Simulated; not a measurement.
# C: what the fields show

```
C
1.0
     2.45606    0.00000    0.00000
    -1.22803    2.12701    0.00000
     0.00000   -0.00001   10.04103
C
6
Direct
  0.66667 0.33333 0.16933
  0.33333 0.66667 0.50267
  0.00000 0.00000 0.83600
  0.00000 0.00000 0.16400
  0.66667 0.33333 0.49733
  0.33333 0.66667 0.83067
```

Space group R-3m; not relaxed (largest force 0.9 eV/Å); computed pressure about 4 GPa in this cell.

Computed with DFT PBE, plane waves, PAW.

In a PAW calculation such maps are meaningful between the atoms, not at the nuclei.

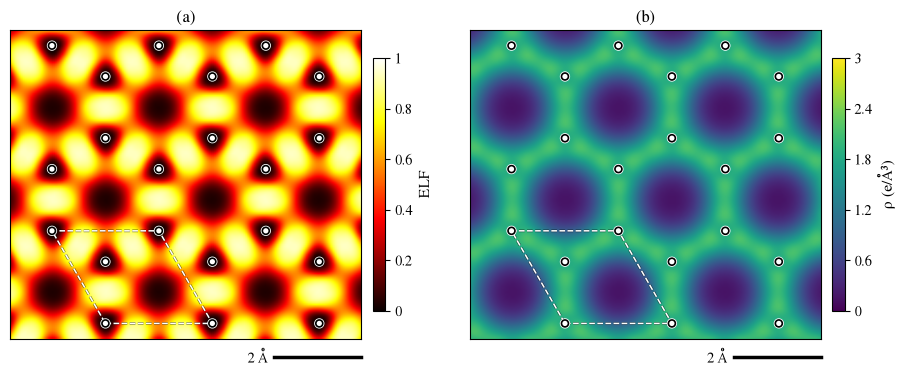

Figure 1. (a) electron localisation function; (b) valence pseudo-density on the (001) plane of the conventional cell. Circles mark the nuclei in the plane (C).

What does the map show?

Answer.
- Atoms in the plane: C.
- C–C (1.42 Å): the density is about 2 e/Å³ at the midpoint; the ELF peaks at about 0.95 between the atoms, as expected for a covalent bond.
- Between the atoms the lowest density in this plane is 0.15 e/Å³.

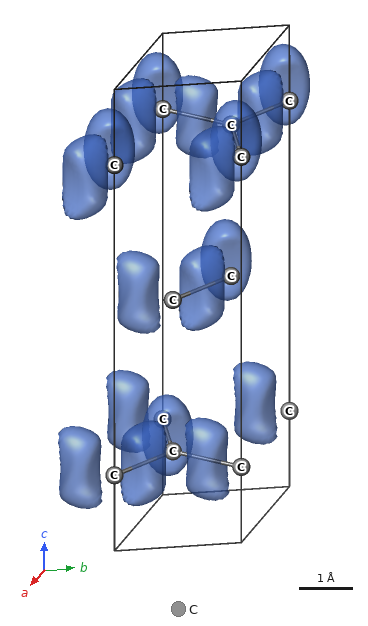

Figure 2. Isosurface of the ELF at 0.7 (blue), seen at an oblique angle. Core shells and regions of very low density are left out. Sticks mark near contacts.

Describe the localisation domains.

Answer. The ELF exceeds this value in nine regions between bonded C–C atoms (shared pairs), counted in one cell of 6 atoms. Any copies at cell faces, edges or corners count once.

Cost: the run behind this (2 atoms in its input) needed 3.8 s on one thread (processor not recorded). The program was a development build.
